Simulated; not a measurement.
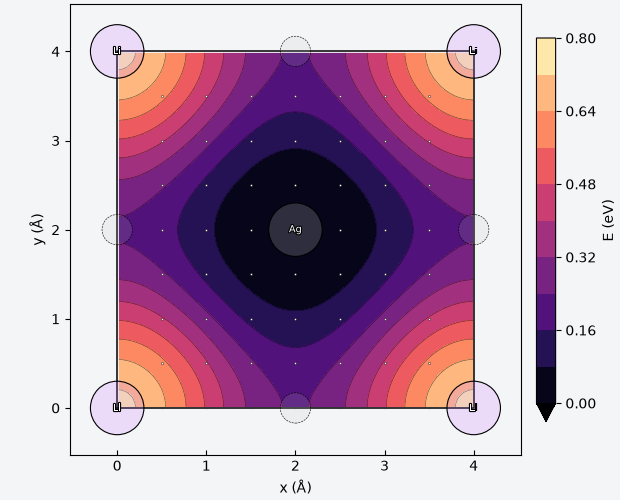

Si on a LiAg₃(100) slab cut from the Pm-3m phase, its upper half relaxed before the scan (8 atoms of substrate and one adsorbate in a 1 × 1 cell). Si is moved over the surface cell at a fixed height above a rigid substrate; the origin of the map has the adsorbate above Li7; the height is held at 2.50 Å. Places are given modulo a cell vector. The map is drawn in real space over the plane of the surface. Grid: 8 × 8 points; 15 points were computed and 49 follow by symmetry. Energies: eV, counted from the lowest grid point. The runs have no spin polarisation, so an open-shell adsorbate far from the surface lies too high. With one adsorbate in each 1 × 1 cell, its nearest image is 4.0 Å away, so neighbouring adsorbates interact. At a fixed height the lowest place need not be the adsorption site. Theory: DFT PBE+D3(BJ), scalar-relativistic, plane waves, PAW. Settings: cutoff 420 eV, k-mesh 7×7×1, gaussian smearing 0.1 eV, no spin polarisation.

Drawn: filled contours, dots at the grid points, labelled circles for the atoms of the top layer and small ones for the second layer, the outline of one cell of the plane. Between grid points the surface is interpolated.

The lowest grid point is at the top site over a surface Ag atom, (4/8, 4/8) of the cell vectors. It is the only kind of minimum in the scanned range. The highest grid point, the top site over a surface Li atom, (0/8, 0/8) of the cell vectors, lies 0.735 eV above the lowest. On the interpolated surface the easiest way out of the lowest well to its copy in the next cell or period passes a barrier of about 0.23 eV. At the lowest point the adsorbate has 1 Ag at 2.56 Å as nearest neighbours, at the highest 1 Li at 2.50 Å.

The scan is repeated with another setting: the height is held at 3.30 Å; all else is set up alike.

**What does this change do to the map?**

The lowest place stays at the top site over a surface Ag atom, (4/8, 4/8) of the cell vectors. The span from the lowest to the highest grid point shrinks from 0.735 to 0.301 eV. The easiest pass out of the lowest well goes from about 0.23 to about 0.16 eV on the interpolated surfaces. In the new map: at the lowest point the adsorbate has 1 Ag at 3.36 Å as nearest neighbours, at the highest 1 Li at 3.30 Å.

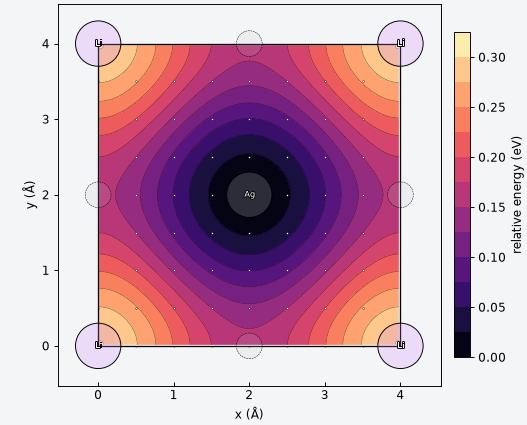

The map after the change, on a colour scale of its own. In the figure: filled contours, dots at the grid points, labelled circles for the atoms of the top layer and small ones for the second layer, the outline of one cell of the plane. Between grid points the surface is interpolated.

Of two timed runs behind this (inputs of 9 atoms), the shorter needed 13 min of wall time and the longer 14 min, on one thread of Intel Xeon Platinum 8259CL (Skylake/Cascade Lake). Launch command: `dft run input.yaml --threads 1 --pin off --max-ram 3072MiB --backend cpu --events-out ev --progress --plain --runs-dir out`. The hosts were shared, and the program was a development build.
